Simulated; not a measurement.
Run report: MgSi$_{54}$ (charge +1), single-point calculation (part 1 of 2)

System: MgSi$_{54}$ (defect cell, 55 atoms in the cell, total charge +1).
Method: DFT, PBE, plane waves, PAW, spin-polarised.

The structure derives from a Materials Project entry.

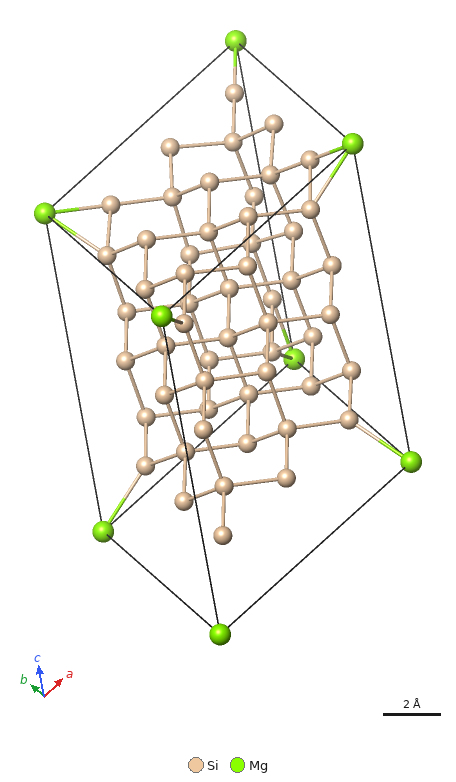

**Figure 1.** The input geometry (ball-and-stick view of the cell of the calculation, seen slightly off an axis). Near neighbours in the crystal (not all of them lie inside the picture): Si has 4 Si at 2.34 to 2.36 Å; Si has 1 Mg at 2.51 to 2.78 Å and 4 Si at 2.34 to 2.44 Å; Mg has 10 Si at 2.51 to 2.78 Å.

The input
```yaml
crystal:
  lattice:
    - [8.205140644, 0.0, 8.205140644]
    - [8.205140644, 8.205140644, 0.0]
    - [0.0, 8.205140644, 8.205140644]
  atoms:
    - { symbol: Si, position: [0.2499447767, 0.2497585618, 0.2496263058], spin: 0.5 }
    - { symbol: Si, position: [0.2505188841, 0.5808624133, 0.2502388183], spin: 1.0 }
    - { symbol: Si, position: [0.250489618, 0.917486083, 0.250239484], spin: 1.0 }
    - { symbol: Si, position: [0.5810591193, 0.25029109, 0.2502693407], spin: 2.0 }
    - { symbol: Si, position: [0.583068082, 0.5828516084, 0.2503513775], spin: 4.0 }
    - { symbol: Si, position: [0.5811319634, 0.9175155343, 0.2501732196], spin: 2.0 }
    - { symbol: Si, position: [0.9176627781, 0.2502526416, 0.2502718782], spin: 0.5 }
    - { symbol: Si, position: [0.917735495, 0.5808774684, 0.2501661227], spin: 2.0 }
    - { symbol: Si, position: [0.9116994164, 0.9115293075, 0.2644097898], spin: 0.5 }
    - { symbol: Si, position: [0.2504742724, 0.2503739033, 0.5807640623], spin: 0.5 }
    - { symbol: Si, position: [0.2505966067, 0.5828796778, 0.582770022], spin: 1.0 }
    - { symbol: Si, position: [0.2505984055, 0.9174736273, 0.5806921418], spin: -4.0 }
    - { symbol: Si, position: [0.5830499551, 0.2504314756, 0.5827649605], spin: -4.0 }
    - { symbol: Si, position: [0.583117503, 0.5828786059, 0.5826967048], spin: -2.0 }
    - { symbol: Si, position: [0.5815379772, 0.9181150553, 0.5813668637], spin: 4.0 }
    - { symbol: Si, position: [0.9176950611, 0.2503750147, 0.5807296853], spin: 2.0 }
    - { symbol: Si, position: [0.9182877104, 0.581425154, 0.5812972418], spin: -1.0 }
    - { symbol: Si, position: [0.9182582936, 0.9180707762, 0.5814677568], spin: 2.0 }
    - { symbol: Si, position: [0.2505232921, 0.2503469051, 0.9173203873], spin: 1.0 }
    - { symbol: Si, position: [0.2505959832, 0.5808815706, 0.9173006539], spin: 0.5 }
    - { symbol: Si, position: [0.2646375882, 0.9115329496, 0.9113988867], spin: 2.0 }
    - { symbol: Si, position: [0.5811314067, 0.2503593752, 0.9173236367], spin: 2.0 }
    - { symbol: Si, position: [0.5815412576, 0.5813112702, 0.9180936151], spin: -2.0 }
    - { symbol: Si, position: [0.581504564, 0.9181568578, 0.9180836991], spin: -1.0 }
    - { symbol: Si, position: [0.9116650178, 0.2645183405, 0.9113852833], spin: 0.5 }
    - { symbol: Si, position: [0.9183337154, 0.5812680705, 0.9180973068], spin: 1.0 }
    - { symbol: Si, position: [0.9117779137, 0.9115333708, 0.9113702855], spin: -2.0 }
    - { symbol: Si, position: [0.1668001047, 0.1666048096, 0.1664478825], spin: -0.5 }
    - { symbol: Si, position: [0.1668613665, 0.4992011839, 0.1664080293], spin: -4.0 }
    - { symbol: Si, position: [0.1694069084, 0.8302546462, 0.1690905653], spin: 2.0 }
    - { symbol: Si, position: [0.499405195, 0.1666457013, 0.1664472803], spin: -2.0 }
    - { symbol: Si, position: [0.4999787242, 0.4997376997, 0.1673163779], spin: -0.5 }
    - { symbol: Si, position: [0.4999772911, 0.8320716656, 0.1673056905], spin: 1.0 }
    - { symbol: Si, position: [0.8304755031, 0.1691955064, 0.1690808282], spin: 0.5 }
    - { symbol: Si, position: [0.8322954555, 0.4997081069, 0.167323069], spin: 1.0 }
    - { symbol: Si, position: [0.8305713583, 0.8302904841, 0.1690810731], spin: -1.0 }
    - { symbol: Si, position: [0.1668293181, 0.1665909349, 0.4990612077], spin: 0.5 }
    - { symbol: Si, position: [0.1674922939, 0.499818513, 0.49967987], spin: 1.0 }
    - { symbol: Si, position: [0.1675186699, 0.8320731917, 0.4996929564], spin: -1.0 }
    - { symbol: Si, position: [0.4999466286, 0.1673229493, 0.499735653], spin: 4.0 }
    - { symbol: Si, position: [0.4999474952, 0.4997469233, 0.499655901], spin: -1.0 }
    - { symbol: Si, position: [0.5000759484, 0.8320807345, 0.4996059252], spin: 1.0 }
    - { symbol: Si, position: [0.8322909223, 0.1672833689, 0.4997453242], spin: -2.0 }
    - { symbol: Si, position: [0.832331718, 0.4998293648, 0.4996177629], spin: -0.5 }
    - { symbol: Si, position: [0.8294439617, 0.8292860902, 0.5111515469], spin: -2.0 }
    - { symbol: Si, position: [0.1693523939, 0.1692037485, 0.8301876143], spin: -2.0 }
    - { symbol: Si, position: [0.1675670019, 0.4997863138, 0.8319553682], spin: -1.0 }
    - { symbol: Si, position: [0.1694536715, 0.8303237232, 0.8301287739], spin: -0.5 }
    - { symbol: Si, position: [0.4999796041, 0.1673905617, 0.8319699406], spin: -4.0 }
    - { symbol: Si, position: [0.5000524209, 0.4997860939, 0.8318991771], spin: 2.0 }
    - { symbol: Si, position: [0.5113552172, 0.8291778439, 0.8292626289], spin: -0.5 }
    - { symbol: Si, position: [0.8305657712, 0.1692010625, 0.8301530885], spin: 2.0 }
    - { symbol: Si, position: [0.8294140238, 0.5112026082, 0.8291823375], spin: 4.0 }
    - { symbol: Si, position: [0.8294317985, 0.8291385622, 0.8293768234], spin: -4.0 }
    - { symbol: Mg, position: [-8.28489e-05, -0.0002106442, -0.0003126337], spin: 4.0 }
  host:
    lattice:
      - [0.0, 2.7350468813, 2.7350468813]
      - [2.7350468813, 0.0, 2.7350468813]
      - [2.7350468813, 2.7350468813, 0.0]
    atoms:
      - { symbol: Si, position: [0.75, 0.75, 0.75] }
      - { symbol: Si, position: [0.5, 0.5, 0.5] }
total_charge: 1
basis:
  ecutwfc: 420
  xc_grid: 1
kpoints:
  mp_grid: { grid: [2, 2, 2], shift: [0.0, 0.0, 0.0] }
hamiltonian:
  xc: pbe
scf:
  occupations: { method: gaussian, width: 0.01 }
output:
  forces: true
  eigenvalues: true
magnetization:
  spin_polarized: true
```

Launch command:
```bash
dft run input.yaml --threads 8 --pin off --max-ram 20480MiB --backend cpu --events-out ev --progress --plain --runs-dir out
```

Log
```
Engine: dft, x86_64-unknown-linux-gnu
Pseudopotentials: kind: paw
Pseudopotential: Si, paw, valence charge 4, recommended cutoff 420 eV (normal), Si.paw
Pseudopotential: Mg, paw, valence charge 10, recommended cutoff 420 eV (normal), Mg.paw
Functional definition: PBE
  parameter kappa = 0.804
  parameter beta = 0.06672455060314922
  exchange = pbe_x(kappa = kappa, mu = beta*pi^2/3)
  correlation = pbe_c(beta = beta)
Crystal: 55 atoms, lattice volume = 1104.811 Å³
Basis set: ecut = 420 eV, 21595 PW (Γ)
Bands: 216, of which v1, the nominal top of the filled ones, is band 113 counted from 1 (112 counted from 0)
Symmetry: 1 space group operations
Space group: P1 (ITA 1), of the structure as read, at distance tolerance 1.0e-4 Å
Magnetic group: BNS 1.1 (UNI 1), of the structure as read, at distance tolerance 1.0e-4 Å
k-points: 8
Non-local potential: Si, projectors of the file, l = 0: 2, l = 1: 2, l = 2: 2
Non-local potential: Mg, projectors of the file, l = 0: 3, l = 1: 2, l = 2: 1
PAW form: soft (Blöchl's): semilocal exchange-correlation on the pseudo side does not see the compensation charge
PAW one-centre angular grid: Si, 110 points (default); XC on 64 Gauss nodes
PAW one-centre angular grid: Mg, 110 points (default); XC on 64 Gauss nodes
Initial density: superposition of atomic densities (chi_scale 0.1, normalization cell, long waves kept (reshape's long-wave potential 0.13 eV rms))
Starting moments: Σ|m| = 95.5 μB on 55 of 55 sites
Initial wavefunctions: pseudopotential atomic-orbital guess
Functional: x = pbe(κ = 0.804, μ = 0.2195149727645171), c = pbe(β = 0.06672455060314922)
SCF iter   1: F=—  HF=-36229.025660 eV  |F-HF|=—  |Δ(HF+E_count)|=         —  Δρ=7.38e-2 (↑6.95e-2 ↓7.38e-2)  dr2=2.44e1  dr2_m=4.70e1  M=0.750 μB ∫|m|=14.490 μB  β_m=0.30  ethr=3.10e-3  ⟨swp⟩=6.2  Hψ=16460  notcnv=0  defer=874
preconditioner: auto → Resta (q_TF=auto, 2.093 Å⁻¹)  ε∞=4.1  [insulator: Δε(μ)=0.023 eV  Ē_g=9.297 eV  σ=0.010 eV  W_gap=0.90  n_scr=168 (ndim 8)  ℏωp=16.5 eV  f_vac=0.000  D(μ)=4.10/eV (n_scr^D=14)  ε∞_Penn≈4.1]
spin=Collinear: Resta preconditioning applied to the charge; magnetization (m = ρ↑ − ρ↓) channel mixes plain (no charge-response kernel on spin).
SCF iter   2: F=—  HF=-36243.749716 eV  |F-HF|=—  |Δ(HF+E_count)|=    1.47e1  Δρ=5.33e-2 (↑5.05e-2 ↓5.33e-2)  dr2=1.25e1  dr2_m=2.44e1  M=0.750 μB ∫|m|=11.265 μB  β_m=0.30  ethr=3.10e-3  ⟨swp⟩=2.9  Hψ=5590  notcnv=0  defer=1543
SCF iter   3: F=—  HF=-36250.469509 eV  |F-HF|=—  |Δ(HF+E_count)|=    6.72e0  Δρ=3.55e-2 (↑3.55e-2 ↓3.52e-2)  dr2=9.88e-1  dr2_m=1.26e1  M=0.750 μB ∫|m|=8.793 μB  β_m=0.30  ethr=3.10e-3  ⟨swp⟩=2.9  Hψ=3608  notcnv=0  defer=1543
SCF iter   4: F=—  HF=-36255.260568 eV  |F-HF|=—  |Δ(HF+E_count)|=    4.79e0  Δρ=2.57e-2 (↑2.57e-2 ↓2.54e-2)  dr2=1.40e-1  dr2_m=6.60e0  M=0.748 μB ∫|m|=6.912 μB  β_m=0.30  ethr=4.39e-4  ⟨swp⟩=3.6  Hψ=5762  notcnv=0  defer=1547
SCF iter   5: F=—  HF=-36257.999749 eV  |F-HF|=—  |Δ(HF+E_count)|=    2.74e0  Δρ=1.86e-2 (↑1.86e-2 ↓1.85e-2)  dr2=3.61e-2  dr2_m=3.48e0  M=0.737 μB ∫|m|=5.470 μB  β_m=0.30  ethr=6.24e-5  ⟨swp⟩=3.8  Hψ=4072  notcnv=0  defer=1548
SCF iter   6: F=—  HF=-36259.580516 eV  |F-HF|=—  |Δ(HF+E_count)|=    1.58e0  Δρ=1.36e-2 (↑1.35e-2 ↓1.36e-2)  dr2=3.06e-3  dr2_m=1.86e0  M=0.722 μB ∫|m|=4.337 μB  β_m=0.30  ethr=1.60e-5  ⟨swp⟩=5.0  Hψ=4897  notcnv=0  defer=1549
SCF iter   7: F=—  HF=-36260.452225 eV  |F-HF|=—  |Δ(HF+E_count)|=   8.72e-1  Δρ=9.93e-3 (↑9.91e-3 ↓9.93e-3)  dr2=1.10e-3  dr2_m=9.97e-1  M=0.697 μB ∫|m|=3.469 μB  β_m=0.30  ethr=1.36e-6  ⟨swp⟩=4.2  Hψ=6325  notcnv=0  defer=1547
Mixer restart at iter 7: flushing history
spin-set hold released at iteration 7 (site moments contracting): the magnetisation degrees of freedom join the quasi-Newton model from the next iteration; the mixer history was flushed
SCF iter   8: F=—  HF=-36260.956424 eV  |F-HF|=—  |Δ(HF+E_count)|=   5.04e-1  Δρ=7.31e-3 (↑7.30e-3 ↓7.31e-3)  dr2=7.23e-4  dr2_m=5.40e-1  M=0.679 μB ∫|m|=2.796 μB  β_m=0.65  ethr=4.88e-7  ⟨swp⟩=3.5  Hψ=6059  notcnv=0  defer=1547
SCF iter   9: F=—  HF=-36261.676124 eV  |F-HF|=—  |Δ(HF+E_count)|=   7.20e-1  Δρ=6.93e-4 (↑6.83e-4 ↓6.93e-4)  dr2=3.26e-4  dr2_m=4.76e-3  M=0.528 μB ∫|m|=0.759 μB  β_m=0.82  ethr=3.21e-7  ⟨swp⟩=5.5  Hψ=7912  notcnv=0  defer=1548
SCF iter  10: F=—  HF=-36261.690367 eV  |F-HF|=—  |Δ(HF+E_count)|=   1.42e-2  Δρ=2.12e-4 (↑2.12e-4 ↓2.09e-4)  dr2=3.44e-4  dr2_m=4.26e-4  M=0.435 μB ∫|m|=0.481 μB  β_m=0.91  ethr=1.45e-7  ⟨swp⟩=3.5  Hψ=6420  notcnv=0  defer=1550
SCF iter  11: F=—  HF=-36261.692040 eV  |F-HF|=—  |Δ(HF+E_count)|=   1.67e-3  Δρ=6.67e-5 (↑6.45e-5 ↓6.67e-5)  dr2=2.94e-4  dr2_m=2.63e-5  M=0.330 μB ∫|m|=0.346 μB  β_m=0.91  ethr=1.45e-7  ⟨swp⟩=3.4  Hψ=5421  notcnv=0  defer=1548
SCF iter  12: F=—  HF=-36261.692182 eV  |F-HF|=—  |Δ(HF+E_count)|=   1.42e-4  Δρ=5.46e-5 (↑5.35e-5 ↓5.46e-5)  dr2=8.73e-5  dr2_m=1.90e-5  M=0.268 μB ∫|m|=0.283 μB  β_m=0.95  ethr=1.31e-7  ⟨swp⟩=2.0  Hψ=3174  notcnv=0  defer=1548
SCF iter  13: F=—  HF=-36261.692823 eV  |F-HF|=—  |Δ(HF+E_count)|=   6.41e-4  Δρ=4.59e-5 (↑4.55e-5 ↓4.59e-5)  dr2=5.98e-5  dr2_m=1.38e-5  M=0.166 μB ∫|m|=0.178 μB  β_m=0.98  ethr=3.88e-8  ⟨swp⟩=2.0  Hψ=4513  notcnv=0  defer=1548
SCF iter  14: F=—  HF=-36261.692792 eV  |F-HF|=—  |Δ(HF+E_count)|=   3.12e-5  Δρ=9.95e-5 (↑9.25e-5 ↓9.95e-5)  dr2=4.60e-4  dr2_m=3.31e-5  M=-0.119 μB ∫|m|=0.130 μB  β_m=0.76  ethr=2.66e-8  ⟨swp⟩=3.3  Hψ=5549  notcnv=0  defer=1548  recentre
SCF iter  15: F=—  HF=-36261.693044 eV  |F-HF|=—  |Δ(HF+E_count)|=   2.52e-4  Δρ=2.95e-5 (↑2.89e-5 ↓2.95e-5)  dr2=2.89e-5  dr2_m=5.02e-6  M=0.072 μB ∫|m|=0.078 μB  β_m=0.82  ethr=2.66e-8  ⟨swp⟩=3.8  Hψ=5462  notcnv=0  defer=1548
SCF iter  16: F=—  HF=-36261.693123 eV  |F-HF|=—  |Δ(HF+E_count)|=   7.91e-5  Δρ=1.92e-6 (↑1.92e-6 ↓1.90e-6)  dr2=1.28e-7  dr2_m=3.24e-8  M=0.003 μB ∫|m|=0.004 μB  β_m=0.80  ethr=1.28e-8  ⟨swp⟩=2.0  Hψ=3674  notcnv=0  defer=1548
SCF iter  17: F=—  HF=-36261.693123 eV  |F-HF|=—  |Δ(HF+E_count)|=   1.84e-7  Δρ=2.14e-6 (↑1.61e-6 ↓2.14e-6)  dr2=1.36e-7  dr2_m=1.85e-8  M=-0.002 μB ∫|m|=0.002 μB  β_m=0.90  ethr=4.44e-11  ⟨swp⟩=20.3  Hψ=32172  notcnv=0
SCF iter  18: F=—  HF=-36261.693123 eV  |F-HF|=—  |Δ(HF+E_count)|=   1.10e-7  Δρ=3.37e-7 (↑2.81e-7 ↓3.37e-7)  dr2=1.25e-9  dr2_m=8.98e-10  M=0.001 μB ∫|m|=0.001 μB  β_m=0.92  ethr=4.44e-11  ⟨swp⟩=1.9  Hψ=8108  notcnv=0
SCF iter  19: F=-36261.693123 eV  HF=-36261.693123 eV  |F-HF|=1.45e-9  |Δ(HF+E_count)|=   8.14e-9  Δρ=3.19e-7 (↑1.44e-7 ↓3.19e-7)  dr2=3.73e-9  dr2_m=1.50e-10  M=-0.000 μB ∫|m|=0.000 μB  ethr=1.00e-12  ⟨swp⟩=3.0  Hψ=7030  notcnv=0
SCF 1 converged in 19 iterations: F = -36261.693123 eV  dr2 = 3.73e-9
  greatest PAW one-centre occupation: 1.000 electrons in one spin orbital (limit 2), on the Mg atom at site 54 (counted from 0), in its partial waves of l = 0
```

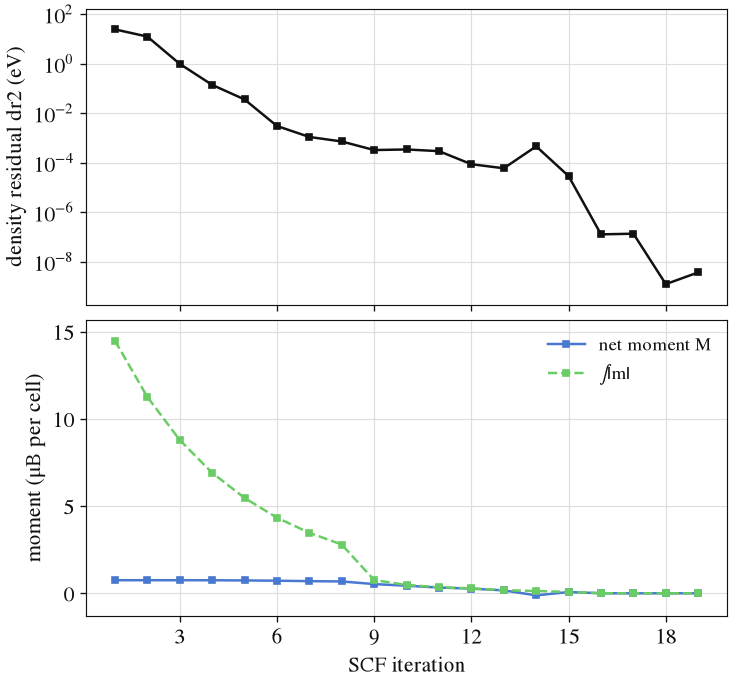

**Figure 2.** Convergence of the self-consistent field: density residual dr2 and magnetic moment against the SCF iteration. The residual falls unevenly and jumps up by a factor of two or more 2 times on the way down. The net moment goes from 0.8 to 0.0 μB per cell, and ∫|m| falls to zero.

```
WARN: the starting moments were not kept: the SCF closed with an absolute magnetisation of 2.2e-4 μB, where they sum to 95.5 μB in size (55 sites). That is at most 0.1 of that sum. Measured as dr2_m measures the in/out step, that magnetisation stands 1.6e-10 eV from none, at or under the dr2_threshold of 1.0e-7 eV: it is no larger than a step whose dr2_m would equal this threshold. The system may hold no moment; this SCF shows only that its start led to no more than that. To try another start: raise the starting moments (crystal.atoms[].spin, magnetization.per_species, magnetization.initial_magnetization, or on a non-collinear deck that types none of these the spinor_matrix: blocks that start its atoms; where the total moment is fixed, keep their sum and leave initial_magnetization as it is; typed ones take the place of any that the run laid by itself, positive ones on a crystal's lanthanoids without a Hubbard term where scf.initial_density.shell_occupations: [] is typed) or, if the notice of its spin-set hold's release reads "site moments contracting" or "site moments show no strong build", lengthen the hold (scf.mixing.spin_hold: { on: { confirm: 4 } }). Each may lead to a state that holds a moment. A second SCF, from the converged charge density, with the starting moments and any scf.initial_density.shell_occupations laid on it anew, would have followed, and was not run: the deck does not ask for one (magnetization.retry_lost_moments is false, the default). To let it run, set magnetization.retry_lost_moments: true and run the deck again, where that key's refused combinations let it; where memory then withholds it, that run's warning says so.
SCF converged after 19 iterations
Magnetization: -0.0001 μB (112.5000 up, 112.5000 down)
Absolute magnetization: 0.0002 μB (∫|ρ↑−ρ↓|, with the PAW one-centre terms)
Spin contamination: 0.0000 ħ² per cell (⟨S²⟩ above its minimum at these occupations)
Per-site moments (μB) at R_I (Å): [(-3.0545932825994666e-7, 0.9748472618503445), (-6.701606519061147e-7, 0.9737490819692654), (-6.700414327546767e-7, 0.9736289451127028), (-6.473054226171387e-7, 0.9736389706813469), (-3.127118472837191e-7, 0.9740075993196228), (-5.688103426875015e-7, 0.9736715849176427), (-6.216781908426262e-7, 0.9737011649735313), (-4.803460768416136e-7, 0.9736559645620673), (-8.738451723042565e-7, 0.9643218432368538), (-7.913065486538137e-7, 0.9736745846984487), (-4.217451372658215e-7, 0.9738719460401668), (-9.314034330416217e-7, 0.9736235305441286), (-7.646682541174845e-7, 0.9739486759785891), (-7.066529374231151e-7, 0.973937530622922), (-5.461516376790681e-7, 0.9702054667080201), (-4.950508723465442e-7, 0.973689010710148), (-8.678441104119425e-7, 0.9700750844441353), (-4.6699051076683494e-7, 0.9702534995807149), (-5.786948734626376e-7, 0.973662652336017), (-6.45221623799746e-7, 0.9735834245446211), (-1.5958361917565484e-6, 0.9642276883860262), (-5.617866736050477e-7, 0.9736460485666312), (-9.861904433817636e-7, 0.9700885978306466), (-7.385075700373445e-7, 0.9703265486663112), (-1.3580389741964768e-6, 0.9640971681370721), (-7.171619923687976e-7, 0.9700906363370309), (-7.501415801737268e-7, 0.9642936042078903), (2.9709330548819596e-7, 0.9736289451127028), (3.940264023323549e-8, 0.9735834245446211), (3.6356198058743576e-7, 0.9748216148888308), (8.872119052962477e-8, 0.9736389706813469), (9.125020132594905e-8, 0.9740787760373665), (2.8247096499799816e-7, 0.9740075993196228), (2.3104815414240336e-7, 0.9749154626153769), (3.0025899910206836e-7, 0.9740362287727963), (1.2667162606998036e-7, 0.9749046245039478), (3.9586899470940885e-7, 0.9736235305441286), (3.373747746057267e-7, 0.9740219391864826), (2.900708307876014e-7, 0.9739038612389983), (4.826522162908722e-7, 0.974035068889134), (1.653447874810815e-7, 0.9743377106740014), (3.300131514378832e-7, 0.973937530622922), (2.452574005360446e-7, 0.9740525422727028), (2.6689797057010625e-7, 0.9739847642752808), (-1.9553568982559896e-7, 0.9643218432368538), (1.1710503806217565e-7, 0.9749432327607729), (1.958994988865243e-7, 0.9738719460401668), (2.5187205347449587e-7, 0.9749953266149943), (8.920810460544846e-8, 0.9739486759785891), (3.8343617377396035e-7, 0.9739388734255948), (-4.382880015870471e-7, 0.9642276883860262), (2.6354068257114333e-7, 0.9749424997327544), (8.35765181691292e-8, 0.9640971681370721), (-1.3679893502566892e-7, 0.9642936042078903), (-3.5387438768553817e-6, 1.034554837006515)]
Free energy (F): -36261.693123 eV
Harris-Foulkes:  -36261.693123 eV  (|F-HF|=1.45e-9)
Internal energy: -36261.691794 eV  (E = F + TS)
E sigma→0 (E₀):  -36261.692458 eV
Entropy (-TS):   -0.001330 eV (-0.024 meV/atom)
Fermi energy:    6.809176 eV
--- Per-component energies (eV) ---
  E_band       = -108.201540
  E_kinetic    = 2239.161677
  E_local      = -3688.353985  (includes V_loc(G=0)·N_el)
  E_nonlocal   = 1489.590906
  E_hartree    = 1278.687935
  E_xc         = -2997.501311
  E_vxc        = -2546.670133  (∫ρ·V_xc dr)
  E_paw        = -27980.807998  (= ΣΔE_a)
  E_vpaw       = -159.306798  (= ΣTr[D̂ρ^β])
  E_aug_tail   = 0.000342  (compensation charges beyond the density's cutoff)
  E_ewald      = -6602.469359
  E_smearing   = -0.001330  (= −TS)
  E_closure    = -0.000000  (closes the sum)
  E_deformation_potential = 12.520178  (in the stress; not in F)
  Σ components = -36261.693123   (vs F -36261.693123, Δ=0.00e0)
```

The run behind this (55 atoms in its input) needed 2.4 min (wall time) on 8 threads of Intel Xeon at 2.5 GHz (Skylake/Cascade Lake), with a peak memory of 9.4 GiB. The machine was shared, so the time is rough. The program was a development build.
